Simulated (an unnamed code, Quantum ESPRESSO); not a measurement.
**Quantum ESPRESSO and the unnamed code on the carriers of GaN**

How far can the band-edge numbers of GaN be trusted? Compute them twice, with different programs.

Method: DFT LDA, scalar-relativistic, plane waves, PseudoDojo stringent norm-conserving pseudopotentials, in the first sound run; inputs show where later runs differ, in Quantum ESPRESSO 7.5 and the unnamed code.

## (1) The structure

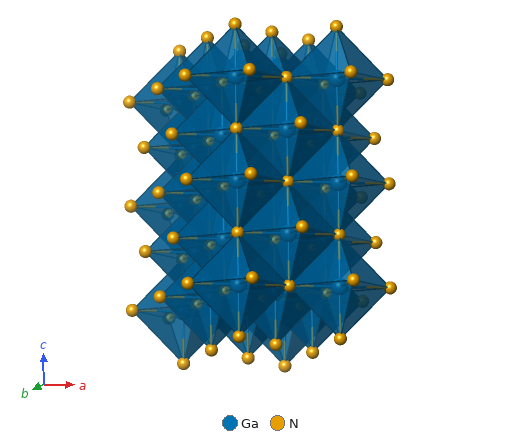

The starting structure, seen slightly off an axis (gallium blue, nitrogen orange). 1×2×2 cells are drawn. This picture shows the conventional cell, with its axes. Some periodic images of atoms are drawn too.

## (2) Ground state, Quantum ESPRESSO

The self-consistent density of the unstrained cell, on which its band runs build.

File scf.in:

```
 &control
    calculation='scf',
    prefix='x',
    outdir='./tmp',
    pseudo_dir='./pseudo',
    tprnfor=.true.,
    tstress=.true.,
 /
 &system
    ibrav=0,
    nat=2,
    ntyp=2,
    ecutwfc=114.0,
    occupations='smearing',
    smearing='gaussian',
    degauss=0.002,
 /
 &electrons
    conv_thr=1.0d-12,
    mixing_beta=0.7,
    electron_maxstep=100,
 /
ATOMIC_SPECIES
 Ga     69.7230  Ga.upf
 N      14.0070  N.upf
CELL_PARAMETERS angstrom
     0.000000000    2.090833171    2.090833171
     2.090833171    0.000000000    2.090833171
     2.090833171    2.090833171    0.000000000
ATOMIC_POSITIONS crystal
 Ga     0.000000000   0.000000000   0.000000000
 N      0.500000000   0.500000000   0.500000000
K_POINTS automatic
 12 12 12 0 0 0
```

Launch:

```bash
OMP_NUM_THREADS=1 mpirun -n 4 pw.x -nk 4 -in scf.in > scf.out
```

Output:

```text
Program PWSCF v.7.5

     This program is part of the open-source Quantum ESPRESSO suite
     for quantum simulation of materials; please cite
         "P. Giannozzi et al., J. Phys.:Condens. Matter 21 395502 (2009);
         "P. Giannozzi et al., J. Phys.:Condens. Matter 29 465901 (2017);
         "P. Giannozzi et al., J. Chem. Phys. 152 154105 (2020);
     in publications or presentations arising from this work. More details at

     Message from routine setup:
     using ibrav=0 with symmetry is DISCOURAGED, use correct ibrav instead

     G-vector sticks info
     --------------------
     sticks:   dense  smooth     PW     G-vecs:    dense   smooth      PW
     Sum         967     967    301                20179    20179    3383

     Using Slab Decomposition

     bravais-lattice index     =            0
     lattice parameter (alat)  =       5.5877  a.u.
     unit-cell volume          =     123.3629 (a.u.)^3
     number of atoms/cell      =            2
     number of atomic types    =            2
     number of electrons       =        26.00
     number of Kohn-Sham states=           17
     kinetic-energy cutoff     =     114.0000  Ry
     charge density cutoff     =     456.0000  Ry
     scf convergence threshold =      1.0E-12
     mixing beta               =       0.7000
     number of iterations used =            8  plain     mixing
     Exchange-correlation= SLA  PW   NOGX NOGC
                           (   1   4   0   0   0   0   0)

     celldm(1)=   5.587702  celldm(2)=   0.000000  celldm(3)=   0.000000
     celldm(4)=   0.000000  celldm(5)=   0.000000  celldm(6)=   0.000000

     crystal axes: (cart. coord. in units of alat)
               a(1) = (   0.000000   0.707107   0.707107 )
               a(2) = (   0.707107   0.000000   0.707107 )
               a(3) = (   0.707107   0.707107   0.000000 )

     reciprocal axes: (cart. coord. in units 2 pi/alat)
               b(1) = ( -0.707107  0.707107  0.707107 )
               b(2) = (  0.707107 -0.707107  0.707107 )
               b(3) = (  0.707107  0.707107 -0.707107 )

     PseudoPot. # 1 for Ga read from file:
     ./pseudo/Ga.upf
     Pseudo is Norm-conserving + core correction, Zval = 21.0
     Using radial grid of 1858 points,  6 beta functions with:
                l(1) =   0
                l(2) =   0
                l(3) =   1
                l(4) =   1
                l(5) =   2
                l(6) =   2

     PseudoPot. # 2 for N  read from file:
     ./pseudo/N.upf
     Pseudo is Norm-conserving + core correction, Zval =  5.0
     Using radial grid of 1058 points,  4 beta functions with:
                l(1) =   0
                l(2) =   0
                l(3) =   1
                l(4) =   1

     atomic species   valence    mass     pseudopotential
     Ga               21.00    69.72300     Ga( 1.00)
     N                 5.00    14.00700     N ( 1.00)

     48 Sym. Ops., with inversion, found

   Cartesian axes

     site n.     atom                  positions (alat units)
         1        Ga     tau(   1) = (   0.0000000   0.0000000   0.0000000  )
         2        N      tau(   2) = (   0.7071068   0.7071068   0.7071068  )

     number of k points=    72  Gaussian smearing, width (Ry)=  0.0020
                       cart. coord. in units 2pi/alat
        k(    1) = (   0.0000000   0.0000000   0.0000000), wk =   0.0011574
        k(    2) = (   0.0589256   0.0589256  -0.0589256), wk =   0.0092593
        k(    3) = (   0.1178511   0.1178511  -0.1178511), wk =   0.0092593
        k(    4) = (   0.1767767   0.1767767  -0.1767767), wk =   0.0092593
        k(    5) = (   0.2357023   0.2357023  -0.2357023), wk =   0.0092593
        k(    6) = (   0.2946278   0.2946278  -0.2946278), wk =   0.0092593
        k(    7) = (  -0.3535534  -0.3535534   0.3535534), wk =   0.0046296
        k(    8) = (   0.1178511   0.0000000  -0.0000000), wk =   0.0069444
        k(    9) = (   0.1767767   0.0589256  -0.0589256), wk =   0.0277778
        k(   10) = (   0.2357023   0.1178511  -0.1178511), wk =   0.0277778
        k(   11) = (   0.2946278   0.1767767  -0.1767767), wk =   0.0277778
        k(   12) = (   0.3535534   0.2357023  -0.2357023), wk =   0.0277778
        k(   13) = (  -0.2946278  -0.4124790   0.4124790), wk =   0.0277778
        k(   14) = (  -0.2357023  -0.3535534   0.3535534), wk =   0.0277778
        k(   15) = (  -0.1767767  -0.2946278   0.2946278), wk =   0.0277778
        k(   16) = (  -0.1178511  -0.2357023   0.2357023), wk =   0.0277778
[...]
k(   65) = (  -0.2357023  -0.4714045   0.7071068), wk =   0.0277778
        k(   66) = (  -0.1767767  -0.4124790   0.6481812), wk =   0.0555556
        k(   67) = (  -0.1178511  -0.3535534   0.5892557), wk =   0.0277778
        k(   68) = (  -0.1178511  -0.4714045   0.7071068), wk =   0.0277778
        k(   69) = (  -0.0589256  -0.4124790   0.6481812), wk =   0.0555556
        k(   70) = (   0.0000000  -0.3535534   0.5892557), wk =   0.0277778
        k(   71) = (  -0.7071068   0.2357023   0.0000000), wk =   0.0138889
        k(   72) = (  -0.7071068   0.3535534   0.0000000), wk =   0.0069444

     Dense  grid:    20179 G-vectors     FFT dimensions: (  40,  40,  40)

     Initial potential from superposition of free atoms

     starting charge      25.9979, renormalised to      26.0000
     Starting wfcs are   17 randomized atomic wfcs

     per-process dynamical memory:    28.6 Mb

     Self-consistent Calculation

     iteration #  1     ecut=   114.00 Ry     beta= 0.70
     Davidson diagonalization with overlap
     ethr =  1.00E-02,  avg # of iterations =  3.3

     total energy              =    -516.46338668 Ry
     estimated scf accuracy    <       0.44803230 Ry

     iteration #  2     ecut=   114.00 Ry     beta= 0.70
     Davidson diagonalization with overlap
     ethr =  1.72E-03,  avg # of iterations =  2.1

     total energy              =    -516.58884731 Ry
     estimated scf accuracy    <       0.42899895 Ry

     iteration #  3     ecut=   114.00 Ry     beta= 0.70
     Davidson diagonalization with overlap
     ethr =  1.65E-03,  avg # of iterations =  2.0

     total energy              =    -516.67173041 Ry
     estimated scf accuracy    <       0.00131939 Ry

     iteration #  4     ecut=   114.00 Ry     beta= 0.70
     Davidson diagonalization with overlap
     ethr =  5.07E-06,  avg # of iterations =  3.1

     total energy              =    -516.67211368 Ry
     estimated scf accuracy    <       0.00046556 Ry

     iteration #  5     ecut=   114.00 Ry     beta= 0.70
     Davidson diagonalization with overlap
[...]
-126.0652 -77.2935 -77.2926 -77.2926  -1.0346   1.6948   1.7222   1.7222
     1.8152   1.8152  12.8781  15.4227  15.4227  20.3440  26.7913  28.7721
    28.7721

          k = 0.1768 0.1768-0.1768 (  2548 PWs)   bands (ev):

  -126.0651 -77.2947 -77.2928 -77.2928  -0.3750   1.6726   1.6726   1.6744
     1.8569   1.8569  11.0729  15.5091  15.5091  21.0492  25.6575  27.2938
    27.2938

          k = 0.2357 0.2357-0.2357 (  2545 PWs)   bands (ev):

  -126.0651 -77.2958 -77.2930 -77.2930   0.4461   1.6128   1.6128   1.6600
     1.9100   1.9100   9.3454  15.6129  15.6129  21.1072  25.3737  26.0929
    26.0929

          k = 0.2946 0.2946-0.2946 (  2521 PWs)   bands (ev):

  -126.0650 -77.2966 -77.2931 -77.2931   1.2152   1.5679   1.5679   1.6828
     1.9508   1.9508   7.9669  15.7020  15.7020  20.8709  25.3137  25.3137
    25.4723

          k =-0.3536-0.3536 0.3536 (  2512 PWs)   bands (ev):

  -126.0650 -77.2969 -77.2931 -77.2931   1.4777   1.5513   1.5513   1.7925
     1.9659   1.9659   7.3935  15.7378  15.7378  20.7520  25.0432  25.0432
    25.5379

          k = 0.1179 0.0000-0.0000 (  2577 PWs)   bands (ev):

  -126.0653 -77.2927 -77.2925 -77.2925  -1.4069   1.7038   1.7330   1.7330
     1.7917   1.8373  14.6295  15.1689  15.1689  19.4962  28.9133  29.6124
    29.8754

          k = 0.1768 0.0589-0.0589 (  2564 PWs)   bands (ev):

[...]
29.2329

          k = 0.2357 0.1179-0.1179 (  2556 PWs)   bands (ev):

[...]
28.1814

          k = 0.2946 0.1768-0.1768 (  2535 PWs)   bands (ev):

[...]
27.0371

          k = 0.3536 0.2357-0.2357 (  2527 PWs)   bands (ev):

[...]
26.3603

          k =-0.2946-0.4125 0.4125 (  2523 PWs)   bands (ev):

[...]
26.4953

          k =-0.2357-0.3536 0.3536 (  2532 PWs)   bands (ev):

[...]
26.4839

          k =-0.1768-0.2946 0.2946 (  2531 PWs)   bands (ev):

[...]
26.3919

          k =-0.1179-0.2357 0.2357 (  2550 PWs)   bands (ev):

[...]
26.5964

          k =-0.0589-0.1768 0.1768 (  2563 PWs)   bands (ev):

[...]
k =-0.0000-0.1179 0.1179 (  2555 PWs)   bands (ev):

[...]
k = 0.2357 0.0000-0.0000 (  2569 PWs)   bands (ev):

[...]
k = 0.2946 0.0589-0.0589 (  2548 PWs)   bands (ev):

[...]
k = 0.3536 0.1179-0.1179 (  2543 PWs)   bands (ev):

[...]
k = 0.4125 0.1768-0.1768 (  2535 PWs)   bands (ev):

[...]
k =-0.2357-0.4714 0.4714 (  2524 PWs)   bands (ev):

[...]
k =-0.1768-0.4125 0.4125 (  2524 PWs)   bands (ev):

[...]
k =-0.1179-0.3536 0.3536 (  2534 PWs)   bands (ev):

[...]
k =-0.0589-0.2946 0.2946 (  2542 PWs)   bands (ev):

[...]
k = 0.0000-0.2357 0.2357 (  2545 PWs)   bands (ev):

[...]
k = 0.3536 0.0000 0.0000 (  2557 PWs)   bands (ev):

[...]
k = 0.4125 0.0589-0.0589 (  2537 PWs)   bands (ev):

[...]
k = 0.4714 0.1179-0.1179 (  2539 PWs)   bands (ev):

[...]
k =-0.1768-0.5303 0.5303 (  2530 PWs)   bands (ev):

[...]
k =-0.1179-0.4714 0.4714 (  2543 PWs)   bands (ev):

[...]
k =-0.0589-0.4125 0.4125 (  2535 PWs)   bands (ev):

[...]
k = 0.0000-0.3536 0.3536 (  2529 PWs)   bands (ev):

[...]
k = 0.4714 0.0000-0.0000 (  2502 PWs)   bands (ev):

[...]
k = 0.5303 0.0589-0.0589 (  2530 PWs)   bands (ev):

[...]
k =-0.1179-0.5893 0.5893 (  2534 PWs)   bands (ev):

[...]
k =-0.0589-0.5303 0.5303 (  2543 PWs)   bands (ev):

[...]
k = 0.5893 0.0000-0.0000 (  2514 PWs)   bands (ev):

[...]
k = 0.0000-0.5893 0.5893 (  2538 PWs)   bands (ev):

[...]
k =-0.7071 0.0000 0.0000 (  2498 PWs)   bands (ev):

[...]
k = 0.2357 0.1179 0.0000 (  2562 PWs)   bands (ev):

[...]
k = 0.2946 0.1768-0.0589 (  2550 PWs)   bands (ev):

[...]
k = 0.3536 0.2357-0.1179 (  2532 PWs)   bands (ev):

[...]
k = 0.3536 0.1179 0.0000 (  2545 PWs)   bands (ev):

[...]
k = 0.4125 0.1768-0.0589 (  2534 PWs)   bands (ev):

[...]
k = 0.0000-0.2357 0.3536 (  2537 PWs)   bands (ev):

[...]
k = 0.4714 0.1179-0.0000 (  2537 PWs)   bands (ev):

[...]
k =-0.1179-0.5893 0.7071 (  2521 PWs)   bands (ev):

[...]
k =-0.0589-0.5303 0.6482 (  2533 PWs)   bands (ev):

[...]
k =-0.0000-0.4714 0.5893 (  2536 PWs)   bands (ev):

[...]
k =-0.7071 0.1179-0.0000 (  2522 PWs)   bands (ev):

[...]
k =-0.2357-0.4714 0.7071 (  2527 PWs)   bands (ev):

[...]
27.8969

          k =-0.1768-0.4125 0.6482 (  2526 PWs)   bands (ev):

[...]
27.5876

          k =-0.1179-0.3536 0.5893 (  2542 PWs)   bands (ev):

[...]
27.2647

          k =-0.1179-0.4714 0.7071 (  2534 PWs)   bands (ev):

[...]
28.1073

          k =-0.0589-0.4125 0.6482 (  2527 PWs)   bands (ev):

  -126.0649 -77.2958 -77.2951 -77.2941   0.3507   1.6561   1.7443   1.7954
     2.0101   4.6465   9.5618  10.7392  12.0744  20.7447  25.3088  26.3893
    27.2723

          k = 0.0000-0.3536 0.5893 (  2534 PWs)   bands (ev):

  -126.0649 -77.2956 -77.2953 -77.2940   0.4130   1.6790   1.7197   1.7609
     1.9966   4.4257   9.6001  10.5539  12.5762  21.2177  24.8640  26.3084
    27.2719

          k =-0.7071 0.2357 0.0000 (  2536 PWs)   bands (ev):

  -126.0649 -77.2961 -77.2949 -77.2942   0.2427   1.6086   1.8078   1.8550
     2.0227   4.9053   9.3912  11.3961  11.4246  19.7440  25.2253  27.2410
    27.4268

          k =-0.7071 0.3536 0.0000 (  2520 PWs)   bands (ev):

  -126.0649 -77.2955 -77.2955 -77.2942   0.3425   1.7197   1.7197   1.7441
     2.0228   4.8472  10.3478  10.3478  11.1134  21.1320  25.9725  26.3457
    26.3457

     the Fermi energy is    16.2357 ev

!    total energy              =    -516.67217178 Ry
     estimated scf accuracy    <          8.0E-13 Ry
     smearing contrib. (-TS)   =      -0.00000000 Ry
     internal energy E=F+TS    =    -516.67217178 Ry

     The total energy is F=E-TS. E is the sum of the following terms:
     one-electron contribution =    -339.79459880 Ry
     hartree contribution      =     179.24485432 Ry
     xc contribution           =     -56.78953319 Ry
     ewald contribution        =    -299.33289411 Ry

     convergence has been achieved in  12 iterations

     Forces acting on atoms (cartesian axes, Ry/au):

     atom    1 type  1   force =    -0.00000000    0.00000000   -0.00000000
     atom    2 type  2   force =     0.00000000    0.00000000    0.00000000

     Total force =     0.000000     Total SCF correction =     0.000000

     Computing stress (Cartesian axis) and pressure

          total   stress  (Ry/bohr**3)                   (kbar)     P=       -1.06
  -0.00000723  -0.00000000  -0.00000000           -1.06       -0.00       -0.00
  -0.00000000  -0.00000723  -0.00000000           -0.00       -1.06       -0.00
  -0.00000000  -0.00000000  -0.00000723           -0.00       -0.00       -1.06

     Writing all to output data dir ./tmp/x.save/ :
     XML data file, charge density, pseudopotentials, collected wavefunctions

   JOB DONE.
```

It took 17 s on 4 MPI ranks of Arm Neoverse V1, shared host; peak memory 0.09 GiB; 66 s of CPU time.

This step gave:

```
free energy                  : -7029.6830 eV
energy per atom              : -3514.8415 eV
volume per atom              : 9.140 Å³
pressure                     : -0.1060 GPa
gap on the ground-state mesh : 0.6179 eV
```

At this level the gap is 0.62 eV on the k-mesh of the self-consistent run, which can miss the band edges.

[end of part 1 of 3]

[Launcher and loader lines and one remark on files are left out of these logs.]

[Logs are printed without paths, hosts, clocks, repeated set-up lines and the standing remarks that a program may print on its own settings, such as how far it seeks lower states.]

[Hosts, paths, dates, database ids (printed as entryN), source tags and the programs' standing remarks are cut or masked in the printed files.]
